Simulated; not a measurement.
# Run report: AlSi₈Cl₃O₁₆, geometry relaxation (part 3 of 4)

Continued. System: AlSi₈Cl₃O₁₆ (slab, 28 atoms in the cell). Method: DFT PBE, scalar-relativistic, plane waves, PAW, PAW set soft_1, no spin polarisation; cutoff 420 eV, 2×2×1 k-mesh, Fermi–Dirac smearing of 0.05 eV. The structure derives from an entry of the Crystallography Open Database. The input holds or restrains some coordinates. It belongs to a series of runs on one base structure; here: start relaxed.

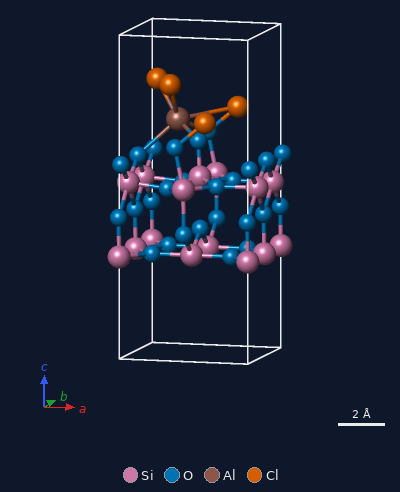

Fig. 1: The geometry at step 9 of the log (ball-and-stick view of the cell of the calculation, with the vacuum cut short, seen slightly off an axis).

## Trajectory as extended XYZ, continued
```
28
Lattice="5.8780 0.0000 0.0000 0.0000 5.3204 0.0000 0.0000 0.0000 15.7489" Properties=species:S:1:pos:R:3:forces:R:3 step=5 energy=-17952.65187
Si    0.0000    0.0000    1.0000   -0.0482   0.0218   5.9741
Si    2.9390    1.3301    1.0000    0.0335   0.1540  -0.6517
O    -0.0132    0.0049    2.7197   -0.0182   0.0357   0.3754
O     1.1292    1.3301    1.0000   -1.0971   0.0076  -2.9911
O     2.9498    0.0036    2.0978    0.0193   0.0539  -0.0901
O     4.7489    1.3301    1.0000    1.1227   0.0625  -3.0891
Si    2.9632    0.0297    3.9933   -0.0926  -0.3549  -0.0021
Si    0.0122    1.3466    4.0790    0.1256  -0.1055  -0.5403
O     2.6522    0.0989    5.7638   -0.2672   0.5868   1.3338
O     4.0823    1.3408    3.9591   -0.0239   0.0962   0.2048
O     0.0264   -0.0114    5.0676    0.0488  -0.0515   0.5587
O     1.8123    1.3450    3.9022    0.0582   0.1012  -0.0934
Si    0.0000    2.6602    1.0000   -0.0408  -0.0145   6.0313
Si    2.9390    3.9903    1.0000    0.0331  -0.0561  -0.6201
O    -0.0031    2.6646    2.7252   -0.0692   0.0012   0.3872
O     1.1292    3.9903    1.0000   -1.0950   0.0336  -2.9916
O     2.9428    2.6632    2.0889    0.0344  -0.0342  -0.4265
O     4.7489    3.9903    1.0000    1.1328  -0.0154  -3.0769
Si    2.9270    2.6685    4.1318    0.1970   0.2843   0.7626
Si   -0.0203    3.9952    4.0297   -0.0252   0.1579  -1.0487
O     2.9834    2.8866    5.8083   -0.2095   0.2089  -0.4851
O     4.0682    4.0038    3.9387    0.1129   0.2871  -0.2045
O     0.0423    2.6937    5.0782    0.1138   0.1909   0.5223
O     1.8060    4.0234    3.8991   -0.0162   0.0362  -0.1958
Al    1.7890    4.0847    6.6005   -0.4548  -1.2339  -0.3206
Cl    1.8081    2.1820    7.6426   -0.6773   0.1002   1.2679
Cl    3.6692    5.3887    7.3414    0.8051  -0.2273  -1.5185
Cl    0.3428    4.9298    8.0278    0.2979  -0.3258   0.9257
28
Lattice="5.8780 0.0000 0.0000 0.0000 5.3204 0.0000 0.0000 0.0000 15.7489" Properties=species:S:1:pos:R:3:forces:R:3 step=6 energy=-17953.47118
Si    0.0000    0.0000    1.0000   -0.0630   0.0305   6.0372
Si    2.9390    1.3301    1.0000    0.0389  -0.0389  -0.4432
O    -0.0143    0.0052    2.7211   -0.0803   0.0461   0.4721
O     1.1292    1.3301    1.0000   -1.0629   0.0354  -3.0399
O     2.9504    0.0045    2.0952    0.0320   0.0537  -0.0731
O     4.7489    1.3301    1.0000    1.0957   0.0670  -3.1691
Si    2.9555    0.0263    4.0112   -0.4660  -0.3305   0.2532
Si    0.0122    1.3458    4.0969    0.2521  -0.1554  -0.6582
O     2.6076    0.1067    5.8071   -0.1666   0.0664   0.8431
O     4.0778    1.3361    3.9873    0.0221   0.1864   0.2273
O     0.0411   -0.0175    5.0811   -0.0127  -0.0368   0.4994
O     1.8082    1.3458    3.9073    0.1327   0.1828  -0.1461
Si    0.0000    2.6602    1.0000   -0.0604  -0.0229   6.1579
Si    2.9390    3.9903    1.0000    0.0413   0.1450  -0.3967
O    -0.0086    2.6643    2.7282   -0.1338  -0.0035   0.4617
O     1.1292    3.9903    1.0000   -1.0600   0.0075  -3.0359
O     2.9457    2.6626    2.0737    0.0380  -0.0458  -0.5300
O     4.7489    3.9903    1.0000    1.1059  -0.0186  -3.1541
Si    2.9230    2.6685    4.1853    0.0562   0.3251   0.4885
Si   -0.0258    3.9972    4.0298    0.1198   0.2122  -1.1574
O     2.9448    2.8847    5.8248   -0.2444  -0.0164  -0.2559
O     4.0643    4.0099    3.9523    0.1393   0.1896  -0.2067
O     0.0448    2.7009    5.0885    0.1165   0.1821   0.6583
O     1.8010    4.0228    3.8987    0.0808  -0.0906  -0.2663
Al    1.7369    4.0050    6.6075   -0.4625  -0.6180   0.1789
Cl    1.7899    2.1848    7.8245   -0.3749   0.2682   0.9575
Cl    3.7802    5.3599    7.1776    0.7203  -0.0916  -0.7265
Cl    0.3469    4.9349    8.2223    0.1958  -0.5283   0.0226
28
Lattice="5.8780 0.0000 0.0000 0.0000 5.3204 0.0000 0.0000 0.0000 15.7489" Properties=species:S:1:pos:R:3:forces:R:3 step=7 energy=-17953.94966
Si    0.0000    0.0000    1.0000   -0.0823   0.0486   6.0835
Si    2.9390    1.3301    1.0000    0.0530  -0.3898  -0.4017
O    -0.0155    0.0097    2.7274   -0.0832   0.0577   0.3026
O     1.1292    1.3301    1.0000   -1.0680   0.0764  -3.0447
O     2.9513    0.0078    2.0943    0.0373   0.0381  -0.0992
O     4.7489    1.3301    1.0000    1.1209   0.0812  -3.2059
Si    2.9428    0.0248    4.0345   -0.4255  -0.1362   0.4791
Si    0.0214    1.3503    4.1071    0.1284  -0.0622  -0.3753
O     2.5719    0.0934    5.8643    0.1939  -0.1022   0.2672
O     4.0757    1.3419    4.0221   -0.0204   0.1048   0.1475
O     0.0573   -0.0162    5.0917    0.0443  -0.0072   0.1646
O     1.8100    1.3538    3.9116    0.1452   0.1458  -0.2004
Si    0.0000    2.6602    1.0000   -0.0846  -0.0326   6.2463
Si    2.9390    3.9903    1.0000    0.0561   0.5382  -0.3251
O    -0.0140    2.6676    2.7366   -0.1356  -0.0388   0.3369
O     1.1292    3.9903    1.0000   -1.0645  -0.0081  -3.0306
O     2.9501    2.6621    2.0476    0.0172  -0.0396  -0.3926
O     4.7489    3.9903    1.0000    1.1299  -0.0069  -3.1789
Si    2.9212    2.6758    4.2278    0.1613   0.2961   0.3549
Si   -0.0230    4.0073    4.0186    0.0988   0.1638  -0.7414
O     2.9042    2.8810    5.8374   -0.2288  -0.3772  -0.0296
O     4.0641    4.0212    3.9607    0.0962   0.0601  -0.1748
O     0.0586    2.7169    5.1043    0.0844   0.1590   0.4680
O     1.8011    4.0238    3.8892    0.1100  -0.1220  -0.3354
Al    1.6950    3.9290    6.6191   -0.3858  -0.4862   0.3388
Cl    1.7518    2.2092    8.0141   -0.1450   0.2927   0.7515
Cl    3.8829    5.3279    7.0825    0.2472   0.0340  -0.0308
Cl    0.3614    4.8520    8.2982    0.0000  -0.2873  -0.3722
28
Lattice="5.8780 0.0000 0.0000 0.0000 5.3204 0.0000 0.0000 0.0000 15.7489" Properties=species:S:1:pos:R:3:forces:R:3 step=8 energy=-17954.25214
Si    0.0000    0.0000    1.0000   -0.1005   0.0677   6.1062
Si    2.9390    1.3301    1.0000    0.0683  -0.7158  -0.4354
O    -0.0167    0.0135    2.7340   -0.0678   0.0570   0.0848
O     1.1292    1.3301    1.0000   -1.0959   0.1082  -3.0175
O     2.9540    0.0094    2.0937    0.0382   0.0242  -0.1147
O     4.7489    1.3301    1.0000    1.1752   0.0947  -3.2116
Si    2.9340    0.0195    4.0600   -0.2574   0.0119   0.5387
Si    0.0308    1.3536    4.1117    0.0311   0.0461  -0.0379
O     2.5582    0.0616    5.9100    0.3078  -0.1635   0.1021
O     4.0752    1.3444    4.0549    0.0123   0.0187   0.0349
O     0.0748   -0.0138    5.0954    0.0026   0.0162  -0.0237
O     1.8165    1.3581    3.9142    0.0869   0.0466  -0.2227
Si    0.0000    2.6602    1.0000   -0.1073  -0.0456   6.2891
Si    2.9390    3.9903    1.0000    0.0718   0.8562  -0.3273
O    -0.0193    2.6690    2.7476   -0.1045  -0.0666   0.1653
O     1.1292    3.9903    1.0000   -1.0954  -0.0307  -2.9893
O     2.9541    2.6605    2.0260    0.0033  -0.0028  -0.2024
O     4.7489    3.9903    1.0000    1.1849  -0.0106  -3.1686
Si    2.9244    2.6760    4.2598    0.2110   0.3456   0.4516
Si   -0.0166    4.0151    4.0073    0.0832   0.0991  -0.2347
O     2.8667    2.8504    5.8589   -0.2783  -0.4283   0.0691
O     4.0675    4.0261    3.9732    0.0078  -0.0633  -0.1108
O     0.0735    2.7302    5.1211    0.0458   0.0994   0.2359
O     1.8066    4.0199    3.8808    0.1238  -0.1167  -0.3202
Al    1.6569    3.8600    6.6482   -0.1897  -0.5216   0.1533
Cl    1.7243    2.2491    8.2033   -0.1424   0.2501   0.5856
Cl    3.9132    5.3225    7.0798   -0.0797   0.0278   0.0002
Cl    0.3600    4.7992    8.3049    0.0658  -0.0039  -0.3990
28
Lattice="5.8780 0.0000 0.0000 0.0000 5.3204 0.0000 0.0000 0.0000 15.7489" Properties=species:S:1:pos:R:3:forces:R:3 step=9 energy=-17954.48968
Si    0.0000    0.0000    1.0000   -0.1218   0.0866   6.1116
Si    2.9390    1.3301    1.0000    0.0851  -1.0080  -0.4623
O    -0.0193    0.0171    2.7381   -0.0456   0.0098  -0.0374
O     1.1292    1.3301    1.0000   -1.1115   0.1391  -2.9907
O     2.9581    0.0102    2.0912    0.0382   0.0037  -0.1042
O     4.7489    1.3301    1.0000    1.2215   0.1139  -3.2275
Si    2.9280    0.0123    4.0881   -0.1384   0.1575   0.5406
Si    0.0383    1.3565    4.1180    0.0092   0.0510   0.1249
O     2.5492    0.0207    5.9386    0.2926  -0.1698   0.0229
O     4.0770    1.3443    4.0861    0.0476  -0.0201  -0.0492
O     0.0895   -0.0120    5.0969   -0.0406   0.0329  -0.1649
O     1.8245    1.3596    3.9130    0.0139  -0.0052  -0.1947
Si    0.0000    2.6602    1.0000   -0.1328  -0.0625   6.3095
Si    2.9390    3.9903    1.0000    0.0884   1.1390  -0.3394
O    -0.0257    2.6683    2.7585   -0.0622  -0.0528   0.0721
O     1.1292    3.9903    1.0000   -1.1214  -0.0601  -2.9447
O     2.9580    2.6596    2.0069   -0.0078   0.0162  -0.0499
O     4.7489    3.9903    1.0000    1.2385  -0.0279  -3.1641
Si    2.9310    2.6732    4.2948    0.1810   0.3012   0.2193
Si   -0.0106    4.0209    3.9998    0.1086   0.1169   0.0807
O     2.8264    2.8056    5.8807   -0.0590  -0.4942   0.3124
O     4.0716    4.0260    3.9896   -0.0731  -0.1826  -0.0188
O     0.0877    2.7416    5.1383    0.0373   0.0594   0.1235
O     1.8151    4.0132    3.8717    0.0804  -0.1401  -0.2288
Al    1.6203    3.7774    6.6606   -0.2250  -0.3224   0.1210
Cl    1.6777    2.3001    8.3860   -0.1744   0.1327   0.2384
Cl    3.9210    5.3179    7.0832   -0.2723  -0.0197  -0.0769
Cl    0.3813    4.8025    8.2647    0.1452   0.2059  -0.2222
28
Lattice="5.8780 0.0000 0.0000 0.0000 5.3204 0.0000 0.0000 0.0000 15.7489" Properties=species:S:1:pos:R:3:forces:R:3 step=10 energy=-17954.67538
Si    0.0000    0.0000    1.0000   -0.1496   0.0897   6.1242
Si    2.9390    1.3301    1.0000    0.1024  -1.2196  -0.4542
O    -0.0249    0.0160    2.7431   -0.0349  -0.0265  -0.0266
O     1.1292    1.3301    1.0000   -1.1450   0.1589  -2.9225
O     2.9623    0.0086    2.0896    0.0326   0.0029  -0.0478
O     4.7489    1.3301    1.0000    1.2769   0.1342  -3.2083
Si    2.9165    0.0005    4.1256   -0.0625   0.1576   0.4317
Si    0.0424    1.3558    4.1312    0.0316   0.1000   0.0519
O     2.5047   -0.0445    5.9454    0.3467   0.0068   0.0518
O     4.0787    1.3376    4.1250    0.0344  -0.0542  -0.0721
O     0.1027   -0.0122    5.1002   -0.1745   0.0339  -0.1171
O     1.8282    1.3550    3.9160    0.0112   0.0111  -0.1615
Si    0.0000    2.6602    1.0000   -0.1623  -0.0747   6.3351
Si    2.9390    3.9903    1.0000    0.1037   1.3043  -0.3370
O    -0.0329    2.6653    2.7748   -0.0517  -0.0434   0.0753
O     1.1292    3.9903    1.0000   -1.1609  -0.1037  -2.8746
O     2.9604    2.6588    1.9946   -0.0059   0.0136   0.0534
O     4.7489    3.9903    1.0000    1.2969  -0.0736  -3.1398
Si    2.9369    2.6628    4.3383    0.0312   0.2735   0.2233
Si   -0.0049    4.0237    4.0041    0.0872   0.1047   0.0090
O     2.7807    2.7468    5.9221    0.0622  -0.4502   0.2770
O     4.0703    4.0152    4.0240   -0.0650  -0.1730   0.0389
O     0.1044    2.7520    5.1657   -0.0195  -0.0081   0.0906
O     1.8203    3.9986    3.8718    0.0321  -0.1753  -0.2074
Al    1.5396    3.7047    6.6583   -0.2023  -0.3014  -0.1671
Cl    1.5308    2.3742    8.4997   -0.2552  -0.1318   0.0309
Cl    3.8684    5.2322    7.0857   -0.1171   0.0857  -0.1032
Cl    0.3857    4.8698    8.2097    0.1582   0.3576   0.0450
28
Lattice="5.8780 0.0000 0.0000 0.0000 5.3204 0.0000 0.0000 0.0000 15.7489" Properties=species:S:1:pos:R:3:forces:R:3 step=11 energy=-17954.84381
Si    0.0000    0.0000    1.0000   -0.1760   0.0908   6.0459
Si    2.9390    1.3301    1.0000    0.1219  -1.3747  -0.4570
O    -0.0304    0.0141    2.7461   -0.0002  -0.0638   0.0597
O     1.1292    1.3301    1.0000   -1.1720   0.1785  -2.8295
O     2.9677    0.0073    2.0882    0.0093  -0.0215   0.0050
O     4.7489    1.3301    1.0000    1.3292   0.1587  -3.1675
Si    2.9121   -0.0083    4.1660   -0.0755   0.1029   0.2246
Si    0.0464    1.3565    4.1411    0.0742   0.0727  -0.1247
O     2.4984   -0.0875    5.9600    0.2983  -0.0467  -0.0341
O     4.0835    1.3308    4.1555    0.0105  -0.0060  -0.0474
O     0.1065   -0.0115    5.1001   -0.0859  -0.0032  -0.0374
O     1.8355    1.3520    3.9170   -0.0430  -0.0176  -0.0229
Si    0.0000    2.6602    1.0000   -0.1907  -0.0879   6.2539
Si    2.9390    3.9903    1.0000    0.1211   1.4272  -0.3497
O    -0.0405    2.6621    2.7907   -0.0158  -0.0204   0.1286
O     1.1292    3.9903    1.0000   -1.1907  -0.1471  -2.7825
O     2.9629    2.6583    1.9851   -0.0103   0.0168   0.1371
O     4.7489    3.9903    1.0000    1.3507  -0.1239  -3.0956
Si    2.9452    2.6519    4.3849   -0.0922   0.2245  -0.0606
Si   -0.0013    4.0263    4.0061    0.1089   0.1067  -0.0947
O     2.7446    2.6786    5.9652    0.2031  -0.2006   0.3241
O     4.0709    4.0031    4.0592   -0.0851  -0.1707   0.1000
O     0.1155    2.7594    5.1907   -0.0194  -0.0220   0.1126
O     1.8270    3.9822    3.8743    0.0296  -0.0932  -0.0013
Al    1.4726    3.6253    6.6527   -0.3126  -0.0926  -0.1410
Cl    1.3484    2.3846    8.5690   -0.3691  -0.0775  -0.2694
Cl    3.8738    5.2219    7.0717   -0.1327   0.0161  -0.0170
Cl    0.4286    4.9601    8.1824    0.3143   0.1757   0.1409
28
Lattice="5.8780 0.0000 0.0000 0.0000 5.3204 0.0000 0.0000 0.0000 15.7489" Properties=species:S:1:pos:R:3:forces:R:3 step=12 energy=-17955.00546
Si    0.0000    0.0000    1.0000   -0.1848   0.0836   5.9308
Si    2.9390    1.3301    1.0000    0.1328  -1.3601  -0.4571
O    -0.0319    0.0113    2.7512    0.0100  -0.0501   0.1115
O     1.1292    1.3301    1.0000   -1.2058   0.1855  -2.7113
O     2.9702    0.0055    2.0889   -0.0108  -0.0074   0.0584
O     4.7489    1.3301    1.0000    1.3726   0.1730  -3.0628
Si    2.9100   -0.0119    4.1959    0.0262   0.0635  -0.0509
Si    0.0509    1.3587    4.1458    0.0178   0.0270  -0.2986
O     2.5078   -0.1186    5.9673    0.2434  -0.0239   0.0708
O     4.0864    1.3291    4.1731   -0.0239   0.0017   0.0220
O     0.1078   -0.0099    5.1002   -0.0238  -0.0415   0.1579
O     1.8380    1.3511    3.9228   -0.0189  -0.0476   0.1087
Si    0.0000    2.6602    1.0000   -0.1996  -0.0905   6.1110
Si    2.9390    3.9903    1.0000    0.1303   1.3958  -0.3770
O    -0.0430    2.6607    2.8056    0.0046  -0.0125   0.1571
O     1.1292    3.9903    1.0000   -1.2219  -0.1721  -2.6762
O     2.9634    2.6587    1.9855   -0.0103  -0.0070   0.1678
O     4.7489    3.9903    1.0000    1.3923  -0.1580  -3.0024
Si    2.9489    2.6484    4.4140   -0.1385   0.1286   0.0460
Si    0.0032    4.0290    4.0094    0.0131   0.0761  -0.2836
O     2.7261    2.6406    6.0032    0.1515   0.0081   0.0867
O     4.0687    3.9933    4.0860    0.0207  -0.0854   0.1111
O     0.1214    2.7644    5.2095   -0.0302   0.0010   0.1392
O     1.8313    3.9727    3.8837   -0.0252  -0.0079   0.1246
Al    1.4111    3.5820    6.6385   -0.1795  -0.0796  -0.3349
Cl    1.1540    2.3726    8.5508   -0.4880   0.0089  -0.3425
Cl    3.8727    5.1984    7.0826   -0.1818   0.0584  -0.0670
Cl    0.4838    5.0204    8.1850    0.4276  -0.0677   0.2622
28
Lattice="5.8780 0.0000 0.0000 0.0000 5.3204 0.0000 0.0000 0.0000 15.7489" Properties=species:S:1:pos:R:3:forces:R:3 step=13 energy=-17955.19721
Si    0.0000    0.0000    1.0000   -0.1865   0.0798   5.7212
Si    2.9390    1.3301    1.0000    0.1381  -1.2634  -0.5025
O    -0.0323    0.0089    2.7563    0.0157  -0.0029   0.1685
O     1.1292    1.3301    1.0000   -1.2374   0.1822  -2.5742
O     2.9709    0.0047    2.0911   -0.0198  -0.0026   0.1510
O     4.7489    1.3301    1.0000    1.4032   0.1754  -2.9262
Si    2.9108   -0.0113    4.2119    0.1275   0.0372  -0.3748
Si    0.0531    1.3610    4.1445   -0.0245  -0.0719  -0.4115
O     2.5212   -0.1348    5.9694    0.2561   0.0271   0.2357
O     4.0874    1.3302    4.1821   -0.0105   0.0047   0.0948
O     0.1067   -0.0093    5.1020    0.0442  -0.0631   0.3077
O     1.8390    1.3510    3.9297   -0.0285  -0.0498   0.2020
Si    0.0000    2.6602    1.0000   -0.2008  -0.0928   5.8746
Si    2.9390    3.9903    1.0000    0.1359   1.2869  -0.4355
O    -0.0439    2.6602    2.8165    0.0243  -0.0138   0.1948
O     1.1292    3.9903    1.0000   -1.2495  -0.1801  -2.5459
O     2.9631    2.6587    1.9904   -0.0070  -0.0075   0.1994
O     4.7489    3.9903    1.0000    1.4199  -0.1729  -2.8739
Si    2.9501    2.6496    4.4303   -0.0800   0.0164  -0.1814
Si    0.0052    4.0316    4.0081   -0.0812   0.0739  -0.4302
O     2.7184    2.6251    6.0200    0.0711   0.1013   0.1901
O     4.0685    3.9882    4.1015    0.0561  -0.0120   0.1265
O     0.1226    2.7682    5.2195   -0.0333   0.0131   0.1528
O     1.8331    3.9693    3.8926   -0.0515   0.0549   0.2321
Al    1.3681    3.5558    6.6055   -0.0839  -0.0124  -0.4296
Cl    0.9654    2.3625    8.4968   -0.4841  -0.0289  -0.3240
Cl    3.8723    5.1978    7.0940   -0.3038   0.0559  -0.1215
Cl    0.5698    5.0276    8.2262    0.3903  -0.1348   0.2782
```

Run time: the PBE relaxation behind this (28 atoms in its input) took 2.3 min (wall time) on 2 threads of Arm Neoverse V1, with a peak memory of 0.87 GiB. The command was `dft run input.yaml --threads 2 --pin off --max-ram 5120MiB --backend cpu --events-out ev --progress --plain --runs-dir out`. The host was shared with other jobs. The program was a development build.
